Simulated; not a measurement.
**Geometry relaxation, with input and output: SrPd₅ (part 1 of 2)**

- system: SrPd₅ (P6/mmm, 6 atoms in the cell)
- method: DFT, r2SCAN, plane waves, PAW, Ueff = 5 eV on Pd d, no spin polarisation

The structure derives from an entry of the Crystallography Open Database. Figures and captions count atoms from 1; the log counts them from 0 in places.

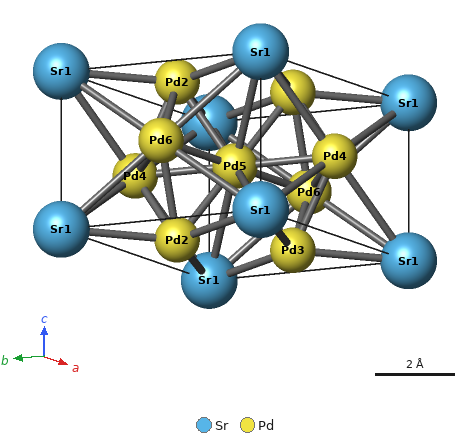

**Figure 1.** The input geometry (ball-and-stick view of the cell of the calculation, seen at an oblique angle; atoms are numbered from 1 in the order of the input).

Results in brief

```csv
quantity,value
outcome,converged
space group (tolerance 0.01 Å),P6/mmm (191)
electrons treated,100
free energy,−38481.8178 eV
Fermi energy,15.379 eV
gap on the k-point mesh,none (metallic)
pressure,10.98 GPa
final volume,104.66 Å³
largest force (length of the vector) at the end,under 0.001 eV/Å
final cell,"a = 5.212 Å, b = 5.212 Å, c = 4.450 Å, α = 90.00°, β = 90.00°, γ = 120.00°"
hardware,"1 thread of Arm Neoverse V2, 24 GiB of memory available, shared host"
wall time,3.5 min
peak memory,1.1 GiB
```

Remarks

Settings chosen away from the usual ones: hamiltonian.hubbard set to {"sites": [{"species": "Pd", "l": "d", "u_eff": 5.0}], "double_counting": "fll"}; accuracy set to medium; scf.occupations.method set to methfessel_paxton (from gaussian); basis.ecutwfc removed. The cell is under a pressure of 11.0 GPa at this level, so it is not at its equilibrium volume.

Input
```yaml
crystal:
  lattice:
    - [5.2922781673, 0.0, 0.0]
    - [-2.6461390836, 4.5832473368, 0.0]
    - [0.0, 0.0, 4.3149201595]
  atoms:
    - { symbol: Sr, position: [0.0, 0.0, 0.0] }
    - { symbol: Pd, position: [0.3333333333, 0.6666666667, 0.0] }
    - { symbol: Pd, position: [0.6666666667, 0.3333333333, 0.0] }
    - { symbol: Pd, position: [0.5, 0.0, 0.5] }
    - { symbol: Pd, position: [0.5, 0.5, 0.5] }
    - { symbol: Pd, position: [0.0, 0.5, 0.5] }
kpoints:
  mp_grid: { grid: [9, 9, 8] }
hamiltonian:
  xc: r2scan
  hubbard: { sites: [{ species: Pd, l: d, u_eff: 5.0 }], double_counting: fll }
scf:
  occupations: { method: methfessel_paxton, width: 0.1 }
output:
  forces: true
  eigenvalues: true
  stress: true
relax:
  adjacent_minimum: "off"
  f_tol: 0.01
  max_steps: 30
  cell: { stress_tol: 0.1, fix: [volume] }
accuracy: medium
```

Launch command:
```bash
dft run input.yaml --threads 1 --pin off --max-ram 2560MiB --backend cpu --events-out ev --progress --plain --runs-dir out
```

Log
```
Sr: projections on atomic orbitals take those of the free atom [Ar 3d10] 4s2 4p6 5s2, of charge +0.00 (hamiltonian.pseudopotentials.projection_atoms); the dataset's partial waves leave at most 2.8e-6 of an orbital's norm unspanned inside its sphere
Pd: projections on atomic orbitals take those of the free atom [Ar 3d10] 4s2 4p6 4d10, of charge +0.00 (hamiltonian.pseudopotentials.projection_atoms); the dataset's partial waves leave at most 1.0e-5 of an orbital's norm unspanned inside its sphere
Engine: dft, aarch64-unknown-linux-gnu
Pseudopotentials: kind: paw
Pseudopotential: Sr, paw, valence charge 10, recommended cutoff 500 eV (meta_gga), Sr.paw
Pseudopotential: Pd, paw, valence charge 18, recommended cutoff 500 eV (meta_gga), Pd.paw
Functional definition: r2SCAN
  parameter k0 = 0.174
  parameter k1 = 0.065
  parameter a1 = 4.9479
  exchange = r2scan_x(k0 = k0, k1 = k1, a1 = a1)
  correlation = r2scan_c
Crystal: 6 atoms, lattice volume = 104.662 Å³
Basis set: ecut = 500 eV, 2667 PW (Γ), exchange–correlation on 160×160×128 points (64 copies of the dense FFT grid, shifted against one another)
Bands: 60, of which v1, the nominal top of the filled ones, is band 50 counted from 1 (49 counted from 0)
Symmetry: 24 space group operations
Space group: P6/mmm (ITA 191), of the structure as read, at distance tolerance 4.7e-5 Å
k-points: 60 of 648
Non-local potential: Sr, projectors of the file, l = 0: 3, l = 1: 2, l = 2: 2
Non-local potential: Pd, projectors of the file, l = 0: 2, l = 1: 2, l = 2: 2, l = 3: 1
PAW form: soft (Blöchl's): semilocal exchange-correlation on the pseudo side does not see the compensation charge
PAW frozen core: Sr, regenerated for the run's functional (the file was generated under x = pbe(κ = 0.804, μ = 0.2195149727645171), c = pbe(β = 0.06672455060314922))
PAW frozen core: Pd, regenerated for the run's functional (the file was generated under x = pbe(κ = 0.804, μ = 0.2195149727645171), c = pbe(β = 0.06672455060314922))
PAW one-centre angular grid: Sr, 302 points (default); XC on 160 Gauss nodes
PAW one-centre angular grid: Pd, 590 points (default); XC on 160 Gauss nodes
Initial density: superposition of atomic densities (chi_scale 0.1, normalization cell, long waves kept (reshape's long-wave potential 0.00 eV rms))
Initial wavefunctions: pseudopotential atomic-orbital guess
Functional: x = r2scan, c = r2scan; τ floored in thin density (d = 2e-4 eV/Å³)
SCF iter   1: F=—  HF=-38488.682466 eV  |F-HF|=—  |Δ(HF+E_count)|=         —  Δρ=1.46e-1  dr2=3.59e1  dr2_τ=7.57e-1  ethr=3.10e-3  ⟨swp⟩=7.8  Hψ=15920  notcnv=0  defer=13
preconditioner: auto → Kerker (q_TF=auto, 2.708 Å⁻¹)  [metal: Δε(μ)=0.004 eV  Ē_g=8.751 eV  σ=0.100 eV  W_gap=0.04  n_scr=26 (ndim 8)  ℏωp=27.6 eV  f_vac=0.004  D(μ)=6.58/eV (n_scr^D=70)]
SCF iter   2: F=—  HF=-38482.120662 eV  |F-HF|=—  |Δ(HF+E_count)|=    6.56e0  S|Δr|=    0.00e0  Δρ=3.63e-2  dr2=2.98e0  dr2_τ=4.63e-1  ethr=3.10e-3  ⟨swp⟩=3.0  Hψ=8037  notcnv=0  defer=149
SCF iter   3: F=—  HF=-38481.986866 eV  |F-HF|=—  |Δ(HF+E_count)|=   1.34e-1  S|Δr|=    0.00e0  Δρ=1.87e-2  dr2=9.48e-1  dr2_τ=1.75e-2  ethr=2.98e-3  ⟨swp⟩=2.7  Hψ=4587  notcnv=0  defer=149
SCF iter   4: F=—  HF=-38481.764661 eV  |F-HF|=—  |Δ(HF+E_count)|=   2.22e-1  S|Δr|=    0.00e0  Δρ=9.64e-3  dr2=1.53e-1  dr2_τ=1.20e-2  ethr=9.48e-4  ⟨swp⟩=3.5  Hψ=5878  notcnv=0  defer=151
SCF iter   5: F=—  HF=-38481.733990 eV  |F-HF|=—  |Δ(HF+E_count)|=   3.07e-2  S|Δr|=    0.00e0  Δρ=4.98e-3  dr2=3.14e-2  dr2_τ=1.95e-3  ethr=1.53e-4  ⟨swp⟩=2.8  Hψ=6130  notcnv=0  defer=164
SCF iter   6: F=—  HF=-38481.735550 eV  |F-HF|=—  |Δ(HF+E_count)|=   1.56e-3  S|Δr|=    0.00e0  Δρ=1.72e-3  dr2=2.26e-3  dr2_τ=2.02e-4  ethr=3.14e-5  ⟨swp⟩=2.0  Hψ=5247  notcnv=0  defer=164
SCF iter   7: F=—  HF=-38481.736293 eV  |F-HF|=—  |Δ(HF+E_count)|=   7.43e-4  S|Δr|=    0.00e0  Δρ=3.91e-4  dr2=1.92e-4  dr2_τ=6.14e-6  ethr=2.26e-6  ⟨swp⟩=2.0  Hψ=5035  notcnv=0  defer=164
SCF iter   8: F=—  HF=-38481.736346 eV  |F-HF|=—  |Δ(HF+E_count)|=   5.34e-5  S|Δr|=    0.00e0  Δρ=1.45e-4  dr2=3.41e-5  dr2_τ=1.25e-6  ethr=1.92e-7  ⟨swp⟩=2.0  Hψ=5235  notcnv=0  defer=164
SCF iter   9: F=—  HF=-38481.736339 eV  |F-HF|=—  |Δ(HF+E_count)|=   7.51e-6  S|Δr|=    0.00e0  Δρ=3.78e-5  dr2=3.19e-6  dr2_τ=8.67e-8  ethr=3.41e-8  ⟨swp⟩=2.0  Hψ=5024  notcnv=0  defer=164
SCF iter  10: F=—  HF=-38481.736339 eV  |F-HF|=—  |Δ(HF+E_count)|=   1.62e-7  S|Δr|=    0.00e0  Δρ=2.16e-5  dr2=5.28e-7  dr2_τ=2.20e-8  ethr=3.19e-9  ⟨swp⟩=2.0  Hψ=5027  notcnv=0  defer=164
SCF iter  11: F=-38481.736339 eV  HF=-38481.736339 eV  |F-HF|=2.66e-9  |Δ(HF+E_count)|=   8.69e-8  S|Δr|=    0.00e0  Δρ=3.75e-6  dr2=1.45e-8  dr2_τ=1.03e-9  ethr=1.00e-10  ⟨swp⟩=13.6  Hψ=17454  notcnv=0
SCF 1 converged in 11 iterations: F = -38481.736339 eV  dr2 = 1.45e-8
  greatest PAW one-centre occupation: 1.004 electrons in one spin orbital (limit 2), on the Pd atom at site 2 (counted from 0), in its partial waves of l = 0
relax step   1: F+E_penalty+E_count = -38481.73633881 eV  Δ(F+E_penalty+E_count) = +0.000e0 eV  max|allowed force component| = 1.773e-17 eV/Å  Δτ_max = 0.0000 Å  P = +11.834 GPa  Ω = 104.662 Å³  fix = [volume]  reactions: volume +11.834 GPa  (11 SCF iters, dr2 threshold 1.00e-7 eV, accepted)
Basis set: ecut = 500 eV, 2657 PW (Γ), exchange–correlation on 160×160×128 points (64 copies of the dense FFT grid, shifted against one another)
Initial density: handed on by an earlier stage of this run
Initial wavefunctions: those handed on with the density
iter 1 solved again at ethr=9.01e-6 eV; its pass at ethr=3.10e-3 eV (dr2=9.01e-3 eV) is discarded
SCF iter   1: F=—  HF=-38481.577572 eV  |F-HF|=—  |Δ(HF+E_count)|=         —  Δρ=3.89e-3  dr2=9.03e-3  dr2_τ=2.01e-1  ethr=9.01e-6  ⟨swp⟩=2.1  Hψ=17390  notcnv=0
preconditioner: auto → Kerker (q_TF=auto, 2.708 Å⁻¹)  [metal: Δε(μ)=0.036 eV  Ē_g=10.146 eV  σ=0.100 eV  W_gap=0.30  n_scr=26 (ndim 8)  ℏωp=27.6 eV  f_vac=0.019  D(μ)=0.87/eV (n_scr^D=0)]
SCF iter   2: F=—  HF=-38481.817014 eV  |F-HF|=—  |Δ(HF+E_count)|=   2.39e-1  S|Δr|=    0.00e0  Δρ=2.04e-3  dr2=3.48e-3  dr2_τ=1.29e-4  ethr=9.01e-6  ⟨swp⟩=2.4  Hψ=7234  notcnv=0
SCF iter   3: F=—  HF=-38481.817158 eV  |F-HF|=—  |Δ(HF+E_count)|=   1.44e-4  S|Δr|=    0.00e0  Δρ=1.07e-3  dr2=1.12e-3  dr2_τ=4.82e-5  ethr=3.48e-6  ⟨swp⟩=1.0  Hψ=3600  notcnv=0
SCF iter   4: F=—  HF=-38481.817208 eV  |F-HF|=—  |Δ(HF+E_count)|=   4.98e-5  S|Δr|=    0.00e0  Δρ=2.58e-4  dr2=9.24e-5  dr2_τ=4.01e-6  ethr=1.12e-6  ⟨swp⟩=2.9  Hψ=6357  notcnv=0
SCF iter   5: F=—  HF=-38481.817211 eV  |F-HF|=—  |Δ(HF+E_count)|=   2.67e-6  S|Δr|=    0.00e0  Δρ=1.20e-4  dr2=1.47e-5  dr2_τ=1.18e-6  ethr=9.24e-8  ⟨swp⟩=2.1  Hψ=4981  notcnv=0
SCF iter   6: F=—  HF=-38481.817211 eV  |F-HF|=—  |Δ(HF+E_count)|=   5.03e-7  S|Δr|=    0.00e0  Δρ=3.09e-5  dr2=1.73e-6  dr2_τ=1.03e-7  ethr=1.47e-8  ⟨swp⟩=2.0  Hψ=6071  notcnv=0
SCF iter   7: F=-38481.817211 eV  HF=-38481.817211 eV  |F-HF|=3.89e-8  |Δ(HF+E_count)|=   1.94e-7  S|Δr|=    0.00e0  Δρ=1.25e-5  dr2=1.86e-7  dr2_τ=8.94e-9  ethr=6.00e-10  ⟨swp⟩=6.8  Hψ=13957  notcnv=0
SCF 2 converged in 7 iterations: F = -38481.817211 eV  dr2 = 1.86e-7
relax step   2: F+E_penalty+E_count = -38481.81721139 eV  Δ(F+E_penalty+E_count) = -8.087e-2 eV  max|allowed force component| = 5.860e-17 eV/Å  Δτ_max = 0.0000 Å  P = +10.974 GPa  Ω = 104.662 Å³  energy of the carried Pulay correction = -4.499e-5 eV  fix = [volume]  reactions: volume +10.974 GPa  (7 SCF iters, dr2 threshold 6.00e-7 eV, accepted)
iter 1 solved again at ethr=8.25e-9 eV; its pass at ethr=3.10e-3 eV (dr2=8.25e-6 eV) is discarded
SCF iter   1: F=—  HF=-38481.817107 eV  |F-HF|=—  |Δ(HF+E_count)|=         —  Δρ=6.29e-5  dr2=2.62e-6  dr2_τ=1.18e-4  ethr=8.25e-9  ⟨swp⟩=3.0  Hψ=15146  notcnv=0
preconditioner: auto → Kerker (q_TF=auto, 2.708 Å⁻¹)  [metal: Δε(μ)=0.010 eV  Ē_g=10.160 eV  σ=0.100 eV  W_gap=0.09  n_scr=26 (ndim 8)  ℏωp=27.6 eV  f_vac=0.016  D(μ)=0.88/eV (n_scr^D=0)]
SCF iter   2: F=—  HF=-38481.817254 eV  |F-HF|=—  |Δ(HF+E_count)|=   1.47e-4  S|Δr|=    0.00e0  Δρ=4.65e-5  dr2=1.31e-6  dr2_τ=6.24e-8  ethr=2.62e-9  ⟨swp⟩=3.0  Hψ=7936  notcnv=0
SCF iter   3: F=—  HF=-38481.817254 eV  |F-HF|=—  |Δ(HF+E_count)|=   2.83e-7  S|Δr|=    0.00e0  Δρ=2.89e-5  dr2=5.86e-7  dr2_τ=3.34e-8  ethr=1.31e-9  ⟨swp⟩=1.0  Hψ=3600  notcnv=0
SCF iter   4: F=-38481.817254 eV  HF=-38481.817254 eV  |F-HF|=7.13e-10  |Δ(HF+E_count)|=   2.49e-7  S|Δr|=    0.00e0  Δρ=4.60e-6  dr2=2.21e-8  dr2_τ=9.05e-10  ethr=3.81e-11  ⟨swp⟩=4.2  Hψ=14664  notcnv=0
SCF 3 converged in 4 iterations: F = -38481.817254 eV  dr2 = 2.21e-8
relax step   3: F+E_penalty+E_count = -38481.81725421 eV  Δ(F+E_penalty+E_count) = -4.282e-5 eV  max|allowed force component| = 3.701e-17 eV/Å  Δτ_max = 0.0000 Å  P = +10.985 GPa  Ω = 104.662 Å³  energy of the carried Pulay correction = -4.389e-5 eV  fix = [volume]  reactions: volume +10.985 GPa  (4 SCF iters, dr2 threshold 3.81e-8 eV, accepted)
Basis set: ecut = 500 eV, 2657 PW (Γ), exchange–correlation on 160×160×144 points (64 copies of the dense FFT grid, shifted against one another)
Initial wavefunctions: pseudopotential atomic-orbital guess (no wavefunctions were taken with the density)
iter 1 solved again at ethr=6.23e-6 eV; its pass at ethr=3.10e-3 eV (dr2=6.23e-3 eV) is discarded
SCF iter   1: F=—  HF=-38481.817748 eV  |F-HF|=—  |Δ(HF+E_count)|=         —  Δρ=1.60e-4  dr2=3.42e-6  dr2_τ=2.66e-5  ethr=6.23e-6  ⟨swp⟩=2.5  Hψ=21092  notcnv=0
eigensolver tolerance schedule: the retry pair's looser diagonalisation over-reported the residual by 1821.16 of it (diagonalisation noise at an unbounded share of the residual, at the tolerance the schedule requests for it); recorded, not acted on — ethr = c·dr2/N_el stays at c = 1.0e-1
preconditioner: auto → Kerker (q_TF=auto, 2.708 Å⁻¹)  [metal: Δε(μ)=0.024 eV  Ē_g=10.163 eV  σ=0.100 eV  W_gap=0.20  n_scr=26 (ndim 8)  ℏωp=27.6 eV  f_vac=0.017  D(μ)=0.87/eV (n_scr^D=0)]
SCF iter   2: F=—  HF=-38481.817775 eV  |F-HF|=—  |Δ(HF+E_count)|=   2.74e-5  S|Δr|=    0.00e0  Δρ=8.16e-5  dr2=8.42e-7  dr2_τ=1.37e-6  ethr=3.42e-9  ⟨swp⟩=3.0  Hψ=8992  notcnv=0
SCF iter   3: F=—  HF=-38481.817779 eV  |F-HF|=—  |Δ(HF+E_count)|=   3.51e-6  S|Δr|=    0.00e0  Δρ=8.02e-6  dr2=5.11e-8  dr2_τ=2.12e-8  ethr=8.42e-10  ⟨swp⟩=2.0  Hψ=6566  notcnv=0
SCF iter   4: F=—  HF=-38481.817779 eV  |F-HF|=—  |Δ(HF+E_count)|=   1.86e-8  S|Δr|=    0.00e0  Δρ=3.72e-6  dr2=9.02e-9  dr2_τ=3.03e-9  ethr=5.11e-11  ⟨swp⟩=2.0  Hψ=4936  notcnv=0
SCF iter   5: F=—  HF=-38481.817779 eV  |F-HF|=—  |Δ(HF+E_count)|=   9.90e-9  S|Δr|=    0.00e0  Δρ=9.35e-7  dr2=1.86e-9  dr2_τ=5.48e-10  ethr=9.02e-12  ⟨swp⟩=2.1  Hψ=5484  notcnv=0
SCF iter   6: F=—  HF=-38481.817779 eV  |F-HF|=—  |Δ(HF+E_count)|=  2.91e-11  S|Δr|=    0.00e0  Δρ=5.55e-7  dr2=7.35e-10  dr2_τ=2.94e-11  ethr=1.86e-12  ⟨swp⟩=2.6  Hψ=5918  notcnv=0
SCF iter   7: F=-38481.817779 eV  HF=-38481.817779 eV  |F-HF|=1.46e-10  |Δ(HF+E_count)|=  1.46e-11  S|Δr|=    0.00e0  Δρ=3.67e-7  dr2=2.37e-10  dr2_τ=2.18e-11  ethr=1.00e-12  ⟨swp⟩=3.2  Hψ=13427  notcnv=0
SCF 4 converged in 7 iterations: F = -38481.817779 eV  dr2 = 2.37e-10
relax step   4: F+E_penalty+E_count = -38481.81777879 eV  Δ(F+E_penalty+E_count) = -5.246e-4 eV  max|allowed force component| = 3.701e-17 eV/Å  Δτ_max = 0.0000 Å  P = +10.982 GPa  Ω = 104.662 Å³  fix = [volume]  reactions: volume +10.982 GPa  stress off target by 4.19e-2 GPa on what of the cell is left free  SCF on the basis re-selected at this cell (its energy is not comparable with the rows above)  (7 SCF iters)
```

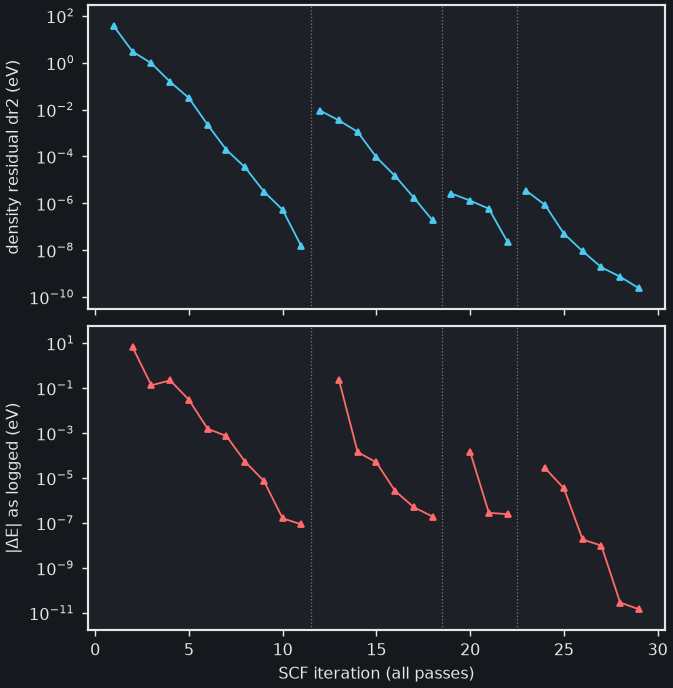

**Figure 2.** Convergence of the self-consistent field: density residual dr2 and size of the energy change against the SCF iteration. The dotted lines part the SCF passes of the relaxation: geometry steps, rejected trials and re-solves on a re-selected basis. The passes take 11, 7, 4 and 7 iterations.
